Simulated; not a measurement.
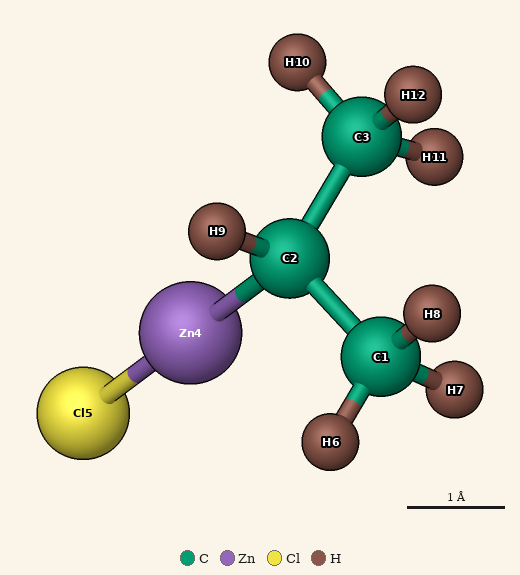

The starting structure (ball-and-stick view, seen at a tilt; atoms are numbered from 1 in the order of the input). Sticks mark near contacts. Bond lengths as drawn: Cl–Zn 2.11 Å, C–C 1.53 Å, C–H 1.09 to 1.10 Å and C–Zn 1.95 Å.

# Molecular dynamics of C3H7ClZn (part 1 of 3)

- system: C3H7ClZn, SMILES C[CH](C)[Zn][Cl]
- method: RKS BLYP/6-31G*

The geometry comes from this level: PBE0-D4/def2-TZVP. Figures and captions count atoms from 1; the log counts them from 0 in places.

## Input file
```yaml
crystal:
  periodic: [false, false, false]
  atoms:
    - {symbol: C, position_ang: [-1.222720, -0.497317, 0.477655]}
    - {symbol: C, position_ang: [0.077534, 0.282304, 0.310841]}
    - {symbol: C, position_ang: [1.254483, -0.651782, 0.048927]}
    - {symbol: Zn, position_ang: [-0.071995, 1.671472, -1.054778]}
    - {symbol: Cl, position_ang: [-0.233527, 3.174543, -2.532727]}
    - {symbol: H, position_ang: [-2.068630, 0.146136, 0.731908]}
    - {symbol: H, position_ang: [-1.488408, -1.046310, -0.430448]}
    - {symbol: H, position_ang: [-1.123797, -1.239618, 1.280076]}
    - {symbol: H, position_ang: [0.272631, 0.829029, 1.241154]}
    - {symbol: H, position_ang: [2.207745, -0.120500, -0.008288]}
    - {symbol: H, position_ang: [1.132468, -1.209777, -0.884020]}
    - {symbol: H, position_ang: [1.341215, -1.393279, 0.853497]}
basis:
  gaussian: {orbitals: "6-31G*"}
hamiltonian: {xc: {name: BLYP}}
md: {timestep: 0.5 fs, n_steps: 50, ensemble: nvt_nose_hoover, temperature: 700, initial_velocities: maxwell_boltzmann, seed: 267}
```

Run as:
```bash
dft run in.yaml --threads 4 --pin off --events-out ev --progress --plain --max-ram 11315MiB
```

## What the program printed
```
Functional definition: BLYP
  name "BLYP"
  cite "Becke, Phys. Rev. A 38, 3098 (1988) doi:10.1103/PhysRevA.38.3098"
  cite "Lee, Yang & Parr, Phys. Rev. B 37, 785 (1988) doi:10.1103/PhysRevB.37.785"
  parameter beta = 0.0042
  parameter a = 0.04918
  parameter b = 0.132
  parameter c = 0.2533
  parameter d = 0.349
  exchange = b88_x(beta = beta)
  correlation = lyp_c(a = a, b = b, c = c, d = d)
1422 factors; their error is unknown
mean field evaluation 1: about -64143.1924 eV, gradient 9.1e1 eV
mean field evaluation 2: about -64050.7004 eV, gradient 2.1e2 eV
mean field evaluation 4: about -64157.9706 eV, gradient 2.6e1 eV
mean field evaluation 8: about -64159.7946 eV, gradient 1.0e-1 eV
mean field evaluation 16: about -64159.7190 eV, gradient 1.4e-4 eV
mean field -64159.71901122 eV, -2357.8261846427 hartree, gradient 1.6e-5 eV, S^2 0.000000; 0 other end points of the search recorded, 0 dependent functions left out
the calculation of the forces begins
reference -64159.71937700 eV, -2357.8261980851 hartree; 36, 36 occupied and 78, 78 virtual orbitals, 1422 factors
md step     0: t =     0.00 fs  T =   700.0 K  F+E_penalty+E_count = -64159.71901122 eV  E_kin = 0.904820 eV  conserved = -64158.81419123 eV  (29 SCF iters)
these checks for a lower state are left out or cut short: starts, cluster_reference, orbital_swaps, neighbouring_geometries, increment
1422 factors; their error is unknown
mean field -64159.71184107 eV, -2357.8259211445 hartree, gradient 1.1e-5 eV, S^2 0.000000; 0 other end points of the search recorded, 0 dependent functions left out
the calculation of the forces begins
reference -64159.71220745 eV, -2357.8259346088 hartree; 36, 36 occupied and 78, 78 virtual orbitals, 1422 factors
md step     1: t =     0.50 fs  T =   694.8 K  F+E_penalty+E_count = -64159.71184107 eV  E_kin = 0.898059 eV  conserved = -64158.81378164 eV  (32 SCF iters)
[... from here on the SCF iterations and repeated set-up lines of each step are left out, up to the last step ...]
md step     2: t =     1.00 fs  T =   657.7 K  F+E_penalty+E_count = -64159.66294755 eV  E_kin = 0.850195 eV  conserved = -64158.81275301 eV  (31 SCF iters)
md step     3: t =     1.50 fs  T =   600.1 K  F+E_penalty+E_count = -64159.58721076 eV  E_kin = 0.775676 eV  conserved = -64158.81153868 eV  (32 SCF iters)
md step     4: t =     2.00 fs  T =   535.7 K  F+E_penalty+E_count = -64159.50291384 eV  E_kin = 0.692419 eV  conserved = -64158.81050617 eV  (31 SCF iters)
md step     5: t =     2.50 fs  T =   476.7 K  F+E_penalty+E_count = -64159.42605555 eV  E_kin = 0.616237 eV  conserved = -64158.80984522 eV  (32 SCF iters)
md step     6: t =     3.00 fs  T =   431.5 K  F+E_penalty+E_count = -64159.36722801 eV  E_kin = 0.557712 eV  conserved = -64158.80956523 eV  (32 SCF iters)
md step     7: t =     3.50 fs  T =   403.6 K  F+E_penalty+E_count = -64159.33117290 eV  E_kin = 0.521671 eV  conserved = -64158.80958211 eV  (32 SCF iters)
md step     8: t =     4.00 fs  T =   393.1 K  F+E_penalty+E_count = -64159.31784493 eV  E_kin = 0.508152 eV  conserved = -64158.80981347 eV  (32 SCF iters)
md step     9: t =     4.50 fs  T =   397.3 K  F+E_penalty+E_count = -64159.32361219 eV  E_kin = 0.513561 eV  conserved = -64158.81022311 eV  (32 SCF iters)
md step    10: t =     5.00 fs  T =   411.1 K  F+E_penalty+E_count = -64159.34193575 eV  E_kin = 0.531376 eV  conserved = -64158.81079518 eV  (32 SCF iters)
md step    11: t =     5.50 fs  T =   427.5 K  F+E_penalty+E_count = -64159.36381690 eV  E_kin = 0.552649 eV  conserved = -64158.81148091 eV  (32 SCF iters)
md step    12: t =     6.00 fs  T =   438.7 K  F+E_penalty+E_count = -64159.37878951 eV  E_kin = 0.567048 eV  conserved = -64158.81214526 eV  (32 SCF iters)
md step    13: t =     6.50 fs  T =   437.2 K  F+E_penalty+E_count = -64159.37718772 eV  E_kin = 0.565140 eV  conserved = -64158.81255416 eV  (32 SCF iters)
md step    14: t =     7.00 fs  T =   419.3 K  F+E_penalty+E_count = -64159.35378852 eV  E_kin = 0.541969 eV  conserved = -64158.81243645 eV  (32 SCF iters)
md step    15: t =     7.50 fs  T =   387.5 K  F+E_penalty+E_count = -64159.31177809 eV  E_kin = 0.500868 eV  conserved = -64158.81164244 eV  (32 SCF iters)
md step    16: t =     8.00 fs  T =   352.1 K  F+E_penalty+E_count = -64159.26462753 eV  E_kin = 0.455133 eV  conserved = -64158.81034267 eV  (33 SCF iters)
md step    17: t =     8.50 fs  T =   328.7 K  F+E_penalty+E_count = -64159.23303694 eV  E_kin = 0.424899 eV  conserved = -64158.80910366 eV  (33 SCF iters)
md step    18: t =     9.00 fs  T =   331.6 K  F+E_penalty+E_count = -64159.23616424 eV  E_kin = 0.428609 eV  conserved = -64158.80864623 eV  (52 SCF iters)
md step    19: t =     9.50 fs  T =   365.8 K  F+E_penalty+E_count = -64159.28091064 eV  E_kin = 0.472793 eV  conserved = -64158.80935352 eV  (32 SCF iters)
md step    20: t =    10.00 fs  T =   423.1 K  F+E_penalty+E_count = -64159.35638551 eV  E_kin = 0.546859 eV  conserved = -64158.81093788 eV  (31 SCF iters)
md step    21: t =    10.50 fs  T =   485.3 K  F+E_penalty+E_count = -64159.43823259 eV  E_kin = 0.627240 eV  conserved = -64158.81261748 eV  (30 SCF iters)
md step    22: t =    11.00 fs  T =   532.7 K  F+E_penalty+E_count = -64159.50027643 eV  E_kin = 0.688510 eV  conserved = -64158.81364083 eV  (31 SCF iters)
md step    23: t =    11.50 fs  T =   552.7 K  F+E_penalty+E_count = -64159.52592120 eV  E_kin = 0.714375 eV  conserved = -64158.81369627 eV  (31 SCF iters)
md step    24: t =    12.00 fs  T =   543.6 K  F+E_penalty+E_count = -64159.51319353 eV  E_kin = 0.702671 eV  conserved = -64158.81295806 eV  (30 SCF iters)
md step    25: t =    12.50 fs  T =   513.2 K  F+E_penalty+E_count = -64159.47246192 eV  E_kin = 0.663307 eV  conserved = -64158.81187319 eV  (30 SCF iters)
md step    26: t =    13.00 fs  T =   473.4 K  F+E_penalty+E_count = -64159.41985928 eV  E_kin = 0.611968 eV  conserved = -64158.81088283 eV  (31 SCF iters)
md step    27: t =    13.50 fs  T =   436.0 K  F+E_penalty+E_count = -64159.37055685 eV  E_kin = 0.563576 eV  conserved = -64158.81023335 eV  (32 SCF iters)
md step    28: t =    14.00 fs  T =   408.8 K  F+E_penalty+E_count = -64159.33480695 eV  E_kin = 0.528368 eV  conserved = -64158.80994509 eV  (32 SCF iters)
md step    29: t =    14.50 fs  T =   395.5 K  F+E_penalty+E_count = -64159.31732845 eV  E_kin = 0.511170 eV  conserved = -64158.80991614 eV  (32 SCF iters)
md step    30: t =    15.00 fs  T =   396.6 K  F+E_penalty+E_count = -64159.31862921 eV  E_kin = 0.512596 eV  conserved = -64158.81004992 eV  (32 SCF iters)
md step    31: t =    15.50 fs  T =   410.3 K  F+E_penalty+E_count = -64159.33641649 eV  E_kin = 0.530393 eV  conserved = -64158.81031656 eV  (31 SCF iters)
md step    32: t =    16.00 fs  T =   433.2 K  F+E_penalty+E_count = -64159.36614234 eV  E_kin = 0.560000 eV  conserved = -64158.81073520 eV  (31 SCF iters)
md step    33: t =    16.50 fs  T =   459.9 K  F+E_penalty+E_count = -64159.40089329 eV  E_kin = 0.594501 eV  conserved = -64158.81131374 eV  (31 SCF iters)
md step    34: t =    17.00 fs  T =   483.3 K  F+E_penalty+E_count = -64159.43148169 eV  E_kin = 0.624773 eV  conserved = -64158.81198760 eV  (30 SCF iters)
md step    35: t =    17.50 fs  T =   495.7 K  F+E_penalty+E_count = -64159.44763241 eV  E_kin = 0.640708 eV  conserved = -64158.81258523 eV  (31 SCF iters)
md step    36: t =    18.00 fs  T =   490.5 K  F+E_penalty+E_count = -64159.44074755 eV  E_kin = 0.633959 eV  conserved = -64158.81284274 eV  (31 SCF iters)
md step    37: t =    18.50 fs  T =   465.6 K  F+E_penalty+E_count = -64159.40791364 eV  E_kin = 0.601855 eV  conserved = -64158.81250483 eV  (31 SCF iters)
md step    38: t =    19.00 fs  T =   426.2 K  F+E_penalty+E_count = -64159.35553562 eV  E_kin = 0.550844 eV  conserved = -64158.81151328 eV  (31 SCF iters)
md step    39: t =    19.50 fs  T =   384.3 K  F+E_penalty+E_count = -64159.29977737 eV  E_kin = 0.496760 eV  conserved = -64158.81019036 eV  (33 SCF iters)
md step    40: t =    20.00 fs  T =   355.6 K  F+E_penalty+E_count = -64159.26131659 eV  E_kin = 0.459618 eV  conserved = -64158.80920374 eV  (32 SCF iters)
md step    41: t =    20.50 fs  T =   351.2 K  F+E_penalty+E_count = -64159.25525506 eV  E_kin = 0.453909 eV  conserved = -64158.80917978 eV  (32 SCF iters)
md step    42: t =    21.00 fs  T =   371.3 K  F+E_penalty+E_count = -64159.28193482 eV  E_kin = 0.479909 eV  conserved = -64158.81020717 eV  (31 SCF iters)
md step    43: t =    21.50 fs  T =   404.3 K  F+E_penalty+E_count = -64159.32571568 eV  E_kin = 0.522564 eV  conserved = -64158.81171898 eV  (31 SCF iters)
md step    44: t =    22.00 fs  T =   432.8 K  F+E_penalty+E_count = -64159.36331919 eV  E_kin = 0.559409 eV  conserved = -64158.81290538 eV  (32 SCF iters)
md step    45: t =    22.50 fs  T =   442.6 K  F+E_penalty+E_count = -64159.37587521 eV  E_kin = 0.572074 eV  conserved = -64158.81325607 eV  (32 SCF iters)
md step    46: t =    23.00 fs  T =   428.6 K  F+E_penalty+E_count = -64159.35682401 eV  E_kin = 0.553965 eV  conserved = -64158.81278140 eV  (32 SCF iters)
md step    47: t =    23.50 fs  T =   395.1 K  F+E_penalty+E_count = -64159.31216085 eV  E_kin = 0.510668 eV  conserved = -64158.81186827 eV  (32 SCF iters)
md step    48: t =    24.00 fs  T =   351.8 K  F+E_penalty+E_count = -64159.25494685 eV  E_kin = 0.454777 eV  conserved = -64158.81096651 eV  (32 SCF iters)
md step    49: t =    24.50 fs  T =   309.0 K  F+E_penalty+E_count = -64159.19862497 eV  E_kin = 0.399464 eV  conserved = -64158.81034207 eV  (32 SCF iters)
these checks for a lower state are left out or cut short: starts, cluster_reference, orbital_swaps, neighbouring_geometries, increment
1422 factors; their error is unknown
mean field -64159.15284175 eV, -2357.8053782985 hartree, gradient 1.3e-5 eV, S^2 0.000000; 0 other end points of the search recorded, 0 dependent functions left out
the calculation of the forces begins
reference -64159.15320830 eV, -2357.8053917691 hartree; 36, 36 occupied and 78, 78 virtual orbitals, 1422 factors
1422 factors; their error is unknown
mean field evaluation 416: about -64159.1528 eV, gradient 4.7e-4 eV
mean field -64159.15284175 eV, -2357.8053782985 hartree, gradient 1.3e-5 eV, S^2 0.000000; 1 other end points of the search recorded, 0 dependent functions left out
the calculation of the forces begins
reference -64159.15320830 eV, -2357.8053917692 hartree; 36, 36 occupied and 78, 78 virtual orbitals, 1422 factors
md step    50: t =    25.00 fs  T =   274.1 K  F+E_penalty+E_count = -64159.15284175 eV  E_kin = 0.354352 eV  conserved = -64158.81002076 eV  (50 SCF iters)
```

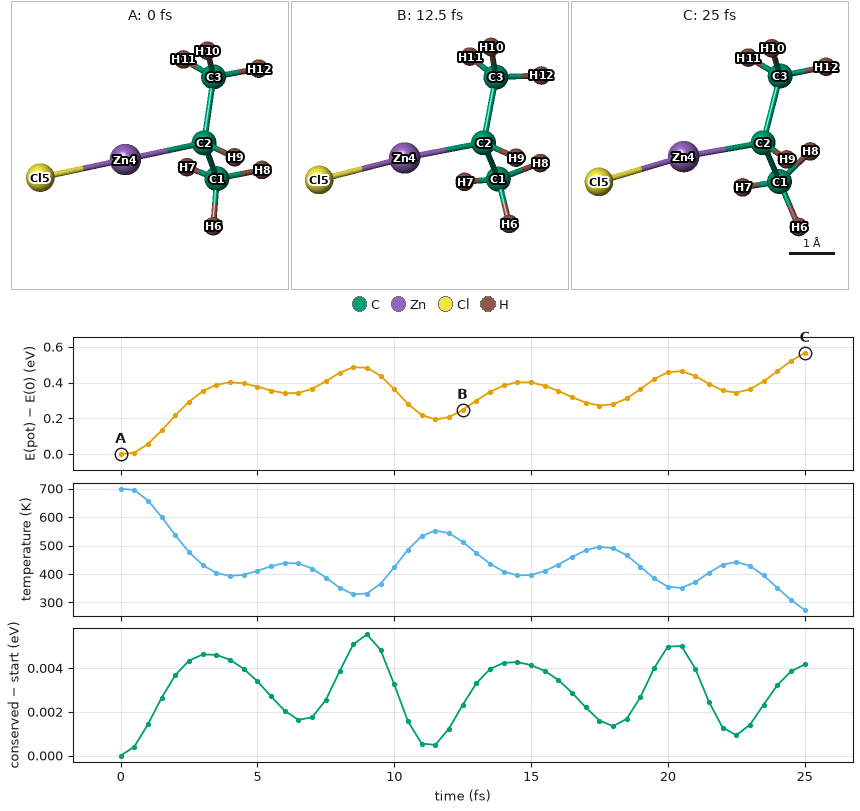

Frames of the molecular dynamics (ball-and-stick, seen at a tilt) above the curves, on which the letters mark them. The trajectory kept here has 51 frames over 25 fs. The temperature starts at 700 K, ranges from 274 to 700 K and averages 415 K over the second half. The potential energy ends 0.566 eV above its first value. The conserved quantity stays within 0.0055 eV. After an unweighted best fit of the last frame on the first, the root-mean-square displacement is 0.30 Å, and H8 has moved furthest (0.56 Å).

```
Total energy: -64159.15320830 eV, -2357.8053917692 hartree
Atom 0 at    -1.262562    -0.456279     0.572195 Å, force     0.783892    -1.700106     0.689240 eV/Å
Atom 1 at     0.069926     0.298765     0.307671 Å, force     0.317184     0.909185     1.026458 eV/Å
Atom 2 at     1.299467    -0.679133     0.223351 Å, force     0.977405     1.314838    -2.420262 eV/Å
Atom 3 at    -0.063134     1.585608    -1.123733 Å, force     0.018933     0.605902    -0.587191 eV/Å
Atom 4 at    -0.253718     3.319214    -2.513098 Å, force     0.065865    -0.738345     0.556097 eV/Å
Atom 5 at    -2.063441    -0.093803     1.263178 Å, force     0.914573     0.287429     0.054437 eV/Å
Atom 6 at    -1.788711    -0.646203    -0.335836 Å, force    -0.617833    -0.258520    -1.214997 eV/Å
Atom 7 at    -0.914228    -1.503938     0.888415 Å, force    -0.827875     0.954734     0.141421 eV/Å
Atom 8 at     0.262776     1.038105     1.137207 Å, force    -0.065458    -0.607045    -0.101057 eV/Å
Atom 9 at     2.310939    -0.078430     0.132853 Å, force    -1.626189    -0.900702    -0.033549 eV/Å
Atom 10 at     1.174792    -1.285222    -0.759962 Å, force     0.474158     0.458626     1.500234 eV/Å
Atom 11 at     1.455838    -1.342703     1.073095 Å, force    -0.414656    -0.325996     0.389168 eV/Å
Dipole moment:     0.040344    -0.583841     0.466775 e Å
```

## Trajectory as extended XYZ (Å, eV, eV/Å), 38 of the 51 frames kept, from step=0 to step=50
```
12
Properties=species:S:1:pos:R:3:forces:R:3 step=0 time_fs=0.0 energy=-64159.71901 temperature=700.0
C    -1.2227   -0.4973    0.4777   -0.1590   0.0234  -0.0375
C     0.0775    0.2823    0.3108   -0.0336   0.6285  -0.4213
C     1.2545   -0.6518    0.0489    0.1388   0.0049  -0.0891
Zn   -0.0720    1.6715   -1.0548    0.0455  -0.4921   0.4413
Cl   -0.2335    3.1745   -2.5327   -0.0213   0.2008  -0.1954
H    -2.0686    0.1461    0.7319   -0.2972   0.1950   0.0950
H    -1.4884   -1.0463   -0.4304   -0.1080  -0.1948  -0.2792
H    -1.1238   -1.2396    1.2801    0.0131  -0.2395   0.2576
H     0.2726    0.8290    1.2412    0.0594   0.1600   0.2855
H     2.2077   -0.1205   -0.0083    0.3331   0.1557  -0.0140
H     1.1325   -1.2098   -0.8840   -0.0160  -0.2005  -0.2951
H     1.3412   -1.3933    0.8535    0.0451  -0.2415   0.2521
12
Properties=species:S:1:pos:R:3:forces:R:3 step=1 time_fs=0.5 energy=-64159.71184 temperature=694.8
C    -1.2205   -0.5002    0.4767   -0.2837   0.1829   0.7227
C     0.0771    0.2836    0.3123    0.0605   0.6249  -0.3554
C     1.2520   -0.6508    0.0520    0.6925   0.0772  -0.5655
Zn   -0.0718    1.6696   -1.0563    0.0410  -0.4532   0.4342
Cl   -0.2340    3.1778   -2.5326   -0.0172   0.1704  -0.1707
H    -2.0611    0.1581    0.7383   -0.1590   0.0460   0.1347
H    -1.5146   -1.0299   -0.4189   -0.1007  -0.4200  -0.6570
H    -1.1225   -1.2570    1.2867   -0.0340   0.0879  -0.0859
H     0.2825    0.8277    1.2485   -0.0378   0.0888   0.1299
H     2.2305   -0.1201    0.0082   -0.2632  -0.1130  -0.0904
H     1.1282   -1.2234   -0.8930    0.0941   0.0946   0.1943
H     1.3409   -1.3787    0.8631    0.0075  -0.3864   0.3092
12
Properties=species:S:1:pos:R:3:forces:R:3 step=3 time_fs=1.5 energy=-64159.58721 temperature=600.1
C    -1.2162   -0.5059    0.4754   -0.5515   0.4608   1.8951
C     0.0764    0.2867    0.3149    0.2481   0.6029  -0.2195
C     1.2475   -0.6489    0.0577    1.5741   0.0814  -1.1841
Zn   -0.0714    1.6659   -1.0592    0.0311  -0.3707   0.4150
Cl   -0.2349    3.1844   -2.5323   -0.0089   0.1083  -0.1205
H    -2.0469    0.1820    0.7522    0.1109  -0.2624   0.1969
H    -1.5677   -1.0005   -0.4013   -0.0730  -0.7156  -1.1747
H    -1.1203   -1.2906    1.2985   -0.1058   0.6345  -0.6490
H     0.3017    0.8254    1.2637   -0.2320  -0.0509  -0.1863
H     2.2728   -0.1206    0.0402   -1.1962  -0.4863  -0.2635
H     1.1207   -1.2494   -0.9086    0.2693   0.5716   0.9686
H     1.3401   -1.3527    0.8847   -0.0661  -0.5735   0.3220
```

Cost: the run behind this (12 atoms in its input) took 54 s (wall time) on 4 threads of Intel Xeon Platinum 8488C. The host was shared, and the program was a development build.
